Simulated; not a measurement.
# H₇NSiSn: single points with varied inputs

Aim: run H₇NSiSn under a spread of inputs, and see what each costs and gives.

Method: the settings change from run to run; program: unnamed code, Gaussian basis.

### 1 The geometry

An earlier PBE0-D4 in a triple-zeta def2 set relaxation fixed the geometry. Sn takes a core potential in def2 sets; no spin-orbit term is included.

SMILES `[SiH3][NH][SnH3]`, 10 atoms, charge 0, spin multiplicity 1.

Atoms are counted from 1 here; the program's logs count them from 0.

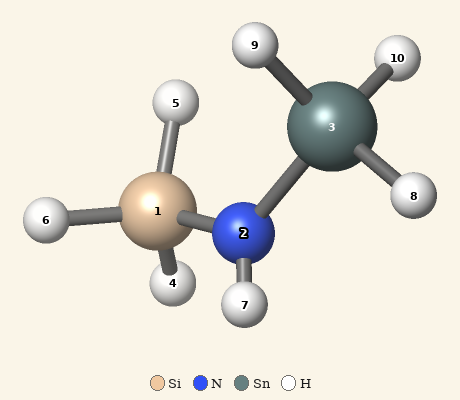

The geometry (silicon light orange, nitrogen blue, tin teal, hydrogen white); atoms are numbered from 1 in the order of the file.

### 2 r2SCAN/def2-TZVP

Set apart from the defaults: a grid of angular degree 11, D4 dispersion, the search for lower states set to off.

in.yaml

```yaml
crystal:
  periodic: [false, false, false]
  atoms:
    - {symbol: Si, position_ang: [-1.208471, 0.774653, -0.792531]}
    - {symbol: N, position_ang: [-0.422280, -0.580557, -0.100525]}
    - {symbol: Sn, position_ang: [1.386856, -0.599805, 0.810020]}
    - {symbol: H, position_ang: [-1.700813, 0.504088, -2.173370]}
    - {symbol: H, position_ang: [-0.199831, 1.869009, -0.842913]}
    - {symbol: H, position_ang: [-2.380254, 1.261492, -0.006824]}
    - {symbol: H, position_ang: [-0.943238, -1.440005, -0.012365]}
    - {symbol: H, position_ang: [1.740341, -2.242947, 1.098003]}
    - {symbol: H, position_ang: [1.307573, 0.275813, 2.276008]}
    - {symbol: H, position_ang: [2.503417, 0.127059, -0.252703]}
basis:
  gaussian: {orbitals: def2-TZVP, final_grid: {core_spheres: 5, valence_spheres: 4, degree: 11}}
hamiltonian: {xc: {name: r2SCAN}, dispersion: d4}
scf: {lower_state_search: off}
output: {forces: true}
```

On the command line:

```sh
$ dft run in.yaml --threads 2 --pin off --events-out ev --progress --plain --max-ram 4352MiB
```

The log of the run, cut to the lines that bear on the results:

```text
Functional definition: r2SCAN
  name "r2SCAN"
  cite "Furness, Kaplan, Ning, Perdew & Sun, J. Phys. Chem. Lett. 11, 8208 (2020) doi:10.1021/acs.jpclett.0c02405"
  cite "Furness, Kaplan, Ning, Perdew & Sun, J. Phys. Chem. Lett. 11, 9248 (2020) doi:10.1021/acs.jpclett.0c03077"
  parent r2scan
[...]
1103 factors; their error is unknown
[...]
mean field -15314.54972359 eV, -562.7993217672 hartree, gradient 6.3e-6 eV, S^2 0.000000; 0 other end points of the search recorded, 0 dependent functions left out
[...]
reference -15314.54974148 eV, -562.7993224248 hartree; 25, 25 occupied and 135, 135 virtual orbitals, 1103 factors
Total energy: -15314.59923826 eV, -562.8011413980 hartree
Atom 0 at    -1.208471     0.774653    -0.792531 Å, force    -0.023041    -0.044514     0.031488 eV/Å
Atom 1 at    -0.422280    -0.580557    -0.100525 Å, force     0.039252    -0.000676    -0.064645 eV/Å
Atom 2 at     1.386856    -0.599805     0.810020 Å, force    -0.270083    -0.105097     0.124520 eV/Å
Atom 3 at    -1.700813     0.504088    -2.173370 Å, force     0.009588     0.023051     0.021206 eV/Å
Atom 4 at    -0.199831     1.869009    -0.842913 Å, force     0.005892     0.044166    -0.015780 eV/Å
Atom 5 at    -2.380254     1.261492    -0.006824 Å, force     0.012468     0.014807    -0.009885 eV/Å
Atom 6 at    -0.943238    -1.440005    -0.012365 Å, force     0.065929    -0.026193     0.092871 eV/Å
Atom 7 at     1.740341    -2.242947     1.098003 Å, force     0.011677    -0.005666    -0.053814 eV/Å
Atom 8 at     1.307573     0.275813     2.276008 Å, force    -0.027802     0.036820    -0.014974 eV/Å
Atom 9 at     2.503417     0.127059    -0.252703 Å, force     0.176120     0.063304    -0.110986 eV/Å
Dipole moment:     0.094974    -0.238474     0.131671 e Å
Checks for a lower state left out: stability, starts, cluster_reference, orbital_swaps, neighbouring_geometries, increment
```

Wall time 2.3 s (2 threads of Arm Neoverse V1, shared host); peak memory 0.44 GiB.

Largest force 0.315 eV/Å, dipole 1.39 D.

### 3 SPW92/def2-SVP

Set apart from the defaults: atoms shaken by 0.15 Å, relativity set to scalar.

in.yaml

```yaml
crystal:
  periodic: [false, false, false]
  atoms:
    - {symbol: Si, position_ang: [-1.286891, 1.017955, -0.650466]}
    - {symbol: N, position_ang: [-0.310853, -0.392592, -0.046499]}
    - {symbol: Sn, position_ang: [1.493202, -0.543317, 0.747501]}
    - {symbol: H, position_ang: [-1.616650, 0.551437, -2.214103]}
    - {symbol: H, position_ang: [-0.216105, 1.730571, -0.996840]}
    - {symbol: H, position_ang: [-2.552458, 1.195027, 0.149808]}
    - {symbol: H, position_ang: [-0.898416, -1.373758, -0.020977]}
    - {symbol: H, position_ang: [2.062861, -1.931181, 1.064064]}
    - {symbol: H, position_ang: [1.265855, -0.040525, 2.412845]}
    - {symbol: H, position_ang: [2.415322, 0.282662, -0.239671]}
basis:
  gaussian: {orbitals: def2-SVP}
hamiltonian: {xc: {name: SPW92}, pseudopotentials: {relativity: scalar}}
```

Same command.

The log of the run:

```text
Functional definition: SPW92
  name "SPW92"
  cite "Dirac, Proc. Camb. Phil. Soc. 26, 376 (1930) doi:10.1017/S0305004100016108"
  cite "Slater, Phys. Rev. 81, 385 (1951) doi:10.1103/PhysRev.81.385"
  cite "Perdew & Wang, Phys. Rev. B 45, 13244 (1992) doi:10.1103/PhysRevB.45.13244"
  exchange = slater_x
  correlation = pw_c
1065 factors; their error is unknown
mean field evaluation 1: about -15258.3881 eV, gradient 6.5e1 eV
mean field evaluation 2: about -15189.2454 eV, gradient 1.4e2 eV
mean field evaluation 4: about -15267.4480 eV, gradient 8.6e0 eV
mean field evaluation 8: about -15267.6476 eV, gradient 1.9e-1 eV
mean field evaluation 16: about -15267.6001 eV, gradient 1.0e-4 eV
mean field -15267.60012401 eV, -561.0739558062 hartree, gradient 2.3e-5 eV, S^2 0.000000; 0 other end points of the search recorded, 0 dependent functions left out
reference -15267.60016716 eV, -561.0739573921 hartree; 25, 25 occupied and 68, 68 virtual orbitals, 1065 factors
Total energy: -15267.60016716 eV, -561.0739573921 hartree
Relativity: scalar
```

Wall time 0.85 s (2 threads of Arm Neoverse V1, shared host); peak memory 0.44 GiB.

### 4 revPBE/def2-TZVPD

in.yaml

```yaml
crystal:
  periodic: [false, false, false]
  atoms:
    - {symbol: Si, position_ang: [-1.208471, 0.774653, -0.792531]}
    - {symbol: N, position_ang: [-0.422280, -0.580557, -0.100525]}
    - {symbol: Sn, position_ang: [1.386856, -0.599805, 0.810020]}
    - {symbol: H, position_ang: [-1.700813, 0.504088, -2.173370]}
    - {symbol: H, position_ang: [-0.199831, 1.869009, -0.842913]}
    - {symbol: H, position_ang: [-2.380254, 1.261492, -0.006824]}
    - {symbol: H, position_ang: [-0.943238, -1.440005, -0.012365]}
    - {symbol: H, position_ang: [1.740341, -2.242947, 1.098003]}
    - {symbol: H, position_ang: [1.307573, 0.275813, 2.276008]}
    - {symbol: H, position_ang: [2.503417, 0.127059, -0.252703]}
basis:
  gaussian: {orbitals: def2-TZVPD}
hamiltonian: {xc: {name: revPBE}}
output: {forces: true}
```

Launched as before.

The log of the run, cut to the lines that bear on the results:

```text
Functional definition: revPBE
  name "revPBE"
  cite "Zhang & Yang, Phys. Rev. Lett. 80, 890 (1998) doi:10.1103/PhysRevLett.80.890"
  cite "Perdew, Burke & Ernzerhof, Phys. Rev. Lett. 77, 3865 (1996) doi:10.1103/PhysRevLett.77.3865"
[...]
1215 factors; their error is unknown
[...]
mean field -15313.02601235 eV, -562.7433264119 hartree, gradient 1.9e-5 eV, S^2 0.000000; 0 other end points of the search recorded, 0 dependent functions left out
[...]
reference -15313.02609457 eV, -562.7433294336 hartree; 25, 25 occupied and 174, 174 virtual orbitals, 1215 factors
Total energy: -15313.02609457 eV, -562.7433294336 hartree
Atom 0 at    -1.208471     0.774653    -0.792531 Å, force    -0.183159     0.283334    -0.148796 eV/Å
Atom 1 at    -0.422280    -0.580557    -0.100525 Å, force    -0.037158    -0.082746    -0.076336 eV/Å
Atom 2 at     1.386856    -0.599805     0.810020 Å, force     0.335485    -0.042873     0.177767 eV/Å
Atom 3 at    -1.700813     0.504088    -2.173370 Å, force    -0.073129    -0.032058    -0.196124 eV/Å
Atom 4 at    -0.199831     1.869009    -0.842913 Å, force     0.115369     0.149340    -0.014700 eV/Å
Atom 5 at    -2.380254     1.261492    -0.006824 Å, force    -0.170939     0.078756     0.104226 eV/Å
Atom 6 at    -0.943238    -1.440005    -0.012365 Å, force    -0.192807    -0.353803     0.044486 eV/Å
Atom 7 at     1.740341    -2.242947     1.098003 Å, force     0.050184    -0.228613     0.041573 eV/Å
Atom 8 at     1.307573     0.275813     2.276008 Å, force    -0.004261     0.127712     0.214613 eV/Å
Atom 9 at     2.503417     0.127059    -0.252703 Å, force     0.160416     0.100952    -0.146708 eV/Å
Dipole moment:     0.101756    -0.224639     0.125459 e Å
```

It took 4.3 s on 2 threads of Arm Neoverse V1, shared host; peak memory 0.44 GiB.

Largest force 0.405 eV/Å, dipole 1.33 D.

### 5 wB97X/def2-TZVPP

This run has atoms shaken by 0.03 Å, a grid of angular degree 11, relativity set to scalar.

in.yaml

```yaml
crystal:
  periodic: [false, false, false]
  atoms:
    - {symbol: Si, position_ang: [-1.205522, 0.794098, -0.793385]}
    - {symbol: N, position_ang: [-0.414455, -0.551567, -0.089094]}
    - {symbol: Sn, position_ang: [1.395156, -0.602588, 0.797393]}
    - {symbol: H, position_ang: [-1.667580, 0.503876, -2.170326]}
    - {symbol: H, position_ang: [-0.194158, 1.836806, -0.858417]}
    - {symbol: H, position_ang: [-2.314442, 1.292056, -0.022962]}
    - {symbol: H, position_ang: [-0.964254, -1.440945, -0.063463]}
    - {symbol: H, position_ang: [1.797563, -2.218249, 1.131999]}
    - {symbol: H, position_ang: [1.316092, 0.286749, 2.342546]}
    - {symbol: H, position_ang: [2.508175, 0.155342, -0.265646]}
basis:
  gaussian: {orbitals: def2-TZVPP, final_grid: {core_spheres: 5, valence_spheres: 4, degree: 11}}
hamiltonian: {xc: {name: wB97X}, pseudopotentials: {relativity: scalar}}
```

Launched as before.

The log of the run, cut to the lines that bear on the results:

```text
Functional definition: wB97X
  name "wB97X"
  cite "Chai & Head-Gordon, J. Chem. Phys. 128, 084106 (2008) doi:10.1063/1.2834918"
  cite "Becke, J. Chem. Phys. 107, 8554 (1997) doi:10.1063/1.475007"
[...]
  # The coefficients of nought are those of the uniform gas.
[...]
      + exact_x_lr(omega)
[...]
      + integral(e_c_pw_opposite_spin*poly(b97_u_opposite, 1, cos1, cos2, cos3, cos4))
1291 factors; their error is unknown
313 factors; integrals over basis functions are off by at most 9.9e-6 eV
[...]
mean field -15330.13784214 eV, -563.3721745578 hartree, gradient 1.8e-5 eV, S^2 0.000000; 0 other end points of the search recorded, 0 dependent functions left out
reference -15330.13779234 eV, -563.3721727278 hartree; 25, 25 occupied and 196, 196 virtual orbitals, 1291 factors
Total energy: -15330.13779234 eV, -563.3721727278 hartree
Relativity: scalar
```

It took 3.5 s on 2 threads of Arm Neoverse V1, shared host; peak memory 0.45 GiB.

### 6 wB97X-V/ANO-RCC-VTZP

This run has coordinates scaled by 0.92, the search for lower states set to light.

in.yaml

```yaml
crystal:
  periodic: [false, false, false]
  atoms:
    - {symbol: Si, position_ang: [-1.111793, 0.712681, -0.729129]}
    - {symbol: N, position_ang: [-0.388497, -0.534112, -0.092483]}
    - {symbol: Sn, position_ang: [1.275908, -0.551821, 0.745218]}
    - {symbol: H, position_ang: [-1.564748, 0.463761, -1.999500]}
    - {symbol: H, position_ang: [-0.183844, 1.719488, -0.775480]}
    - {symbol: H, position_ang: [-2.189834, 1.160573, -0.006278]}
    - {symbol: H, position_ang: [-0.867779, -1.324805, -0.011375]}
    - {symbol: H, position_ang: [1.601113, -2.063511, 1.010162]}
    - {symbol: H, position_ang: [1.202967, 0.253748, 2.093928]}
    - {symbol: H, position_ang: [2.303143, 0.116894, -0.232487]}
basis:
  gaussian: {orbitals: ANO-RCC-VTZP}
hamiltonian: {xc: {name: wB97X-V}}
scf: {lower_state_search: light}
output: {forces: true}
```

The command is unchanged.

The log of the run, cut to the lines that bear on the results:

```text
Functional definition: wB97X-V
  name "wB97X-V"
  cite "Mardirossian & Head-Gordon, Phys. Chem. Chem. Phys. 16, 9904 (2014) doi:10.1039/C3CP54374A"
  cite "Becke, J. Chem. Phys. 107, 8554 (1997) doi:10.1063/1.475007"
  cite "Vydrov & Van Voorhis, J. Chem. Phys. 133, 244103 (2010) doi:10.1063/1.3521275"
[...]
      + integral(e_c_pw_opposite_spin*poly(b97_u_opposite, cos0, cos1)) + vv10(b, c)
1740 factors; their error is unknown
422 factors; integrals over basis functions are off by at most 4.8e-6 eV
[...]
mean field -177560.45427892 eV, -6525.2263399517 hartree, gradient 1.3e-5 eV, S^2 0.000000; 0 other end points of the search recorded, 0 dependent functions left out
[...]
reference -177560.45427526 eV, -6525.2263398172 hartree; 39, 39 occupied and 191, 191 virtual orbitals, 1740 factors
Total energy: -177560.45427526 eV, -6525.2263398172 hartree
Relativity: scalar
Atom 0 at    -1.111793     0.712681    -0.729129 Å, force    -1.604535     2.227785    -1.304984 eV/Å
Atom 1 at    -0.388497    -0.534112    -0.092483 Å, force     0.818215    -0.674093     0.005758 eV/Å
Atom 2 at     1.275908    -0.551821     0.745218 Å, force     2.289178    -0.067032     1.148038 eV/Å
Atom 3 at    -1.564748     0.463761    -1.999500 Å, force    -0.966548    -0.429017    -2.634047 eV/Å
Atom 4 at    -0.183844     1.719488    -0.775480 Å, force     1.875007     2.171120    -0.129983 eV/Å
Atom 5 at    -2.189834     1.160573    -0.006278 Å, force    -2.217878     0.967837     1.449175 eV/Å
Atom 6 at    -0.867779    -1.324805    -0.011375 Å, force    -2.459169    -4.122592     0.364484 eV/Å
Atom 7 at     1.601113    -2.063511     1.010162 Å, force     0.598385    -2.528244     0.473489 eV/Å
Atom 8 at     1.202967     0.253748     2.093928 Å, force    -0.102567     1.338126     2.249608 eV/Å
Atom 9 at     2.303143     0.116894    -0.232487 Å, force     1.769911     1.116110    -1.621539 eV/Å
Dipole moment:     0.060635    -0.259103     0.118493 e Å
```

Run time: 52 s. Hardware: 2 threads of Arm Neoverse V1, shared host; peak memory 1.3 GiB.

Largest force 4.814 eV/Å, dipole 1.40 D.

(Continued in part 2 of 2.)
